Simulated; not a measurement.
# Electron bands of RbLuSe₂

RbLuSe₂, trigonal, space group R3̄m (No. 166), with a = 4.092 Å and c = 23.539 Å. These bands were taken from a PBEsol calculation by the program (a plane-wave cutoff of 420 eV and 9 × 9 × 9 k-points). Dots are the computed points. Zero is the top of the valence band.

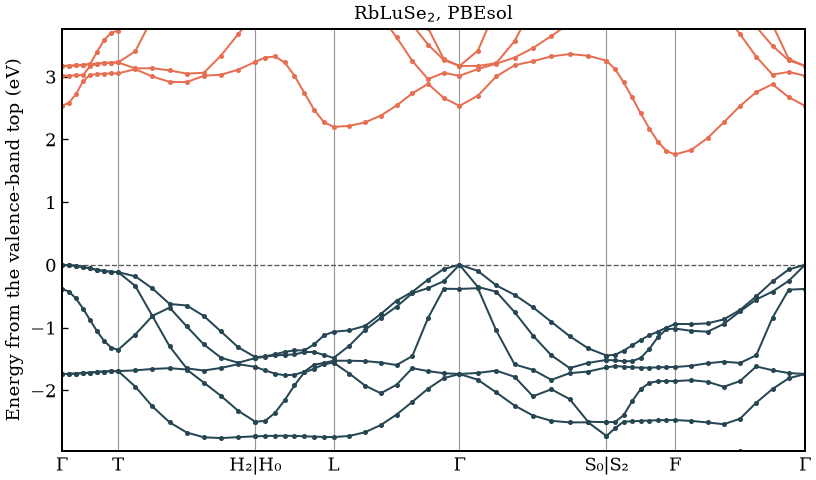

On the lines shown, the highest filled state is at Γ, the lowest empty one at F. That makes an indirect gap of 1.76 eV. Vertical transitions start at 2.53 eV, at Γ. The uppermost set of filled bands, five in number, spans 2.8 eV on these lines. Gaps from PBEsol tend to fall short of measured ones, often by a third or more. The run leaves out spin–orbit coupling, which splits some of these bands by up to a few tenths of an eV.

```
point  highest filled (eV)  lowest empty (eV)  difference (eV)
    Γ                 0.00               2.53             2.53
    T                −0.12               3.05             3.17
   H₂                −1.47               3.24             4.71
   H₀                −1.47               3.24             4.71
    L                −1.07               2.20             3.26
   S₀                −1.45               3.25             4.70
   S₂                −1.45               3.25             4.70
    F                −0.94               1.76             2.70
```

What the underlying runs cost (PBEsol, RbLuSe2, 4 atoms, k-mesh 9×9×9, cutoff 420 eV), all on 2 threads of Intel Xeon 6975P-C (Granite Rapids), shared host:

| run | dense mesh | wall time |
| --- | --- | --- |
| cell relaxation | – | 23 s |
| SCF, dense-mesh levels and bands, from a saved state | 18×18×18 | 40 s |
